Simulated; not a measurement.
# Hf: zone-centre modes as displacements

Hf in the hexagonal space group P6/mmm; a = 4.918 Å and c = 3.062 Å. Drawn are two of the zone-centre modes. The arrows give direction and relative size of each atom's displacement. Modes computed with PBEsol by linear response (a plane-wave cutoff of 420 eV and 12 × 12 × 16 k-points), at the computed lattice constants.

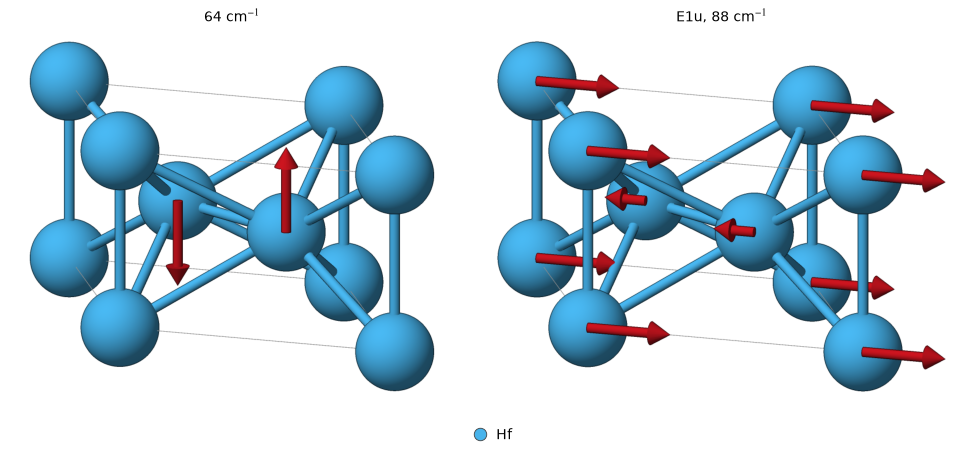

The mode at 64 cm⁻¹. The E1u mode at 88 cm⁻¹ is twofold, so the motion can also point elsewhere.

This is not the usual form of Hf, which has the space group P6₃/mmc.

Run time: 86 s on 8 threads of Intel Xeon Platinum 8488C (Sapphire Rapids), shared host (DFPT phonons, PBEsol, Hf, 3 atoms, k-mesh 12×12×16, cutoff 420 eV).
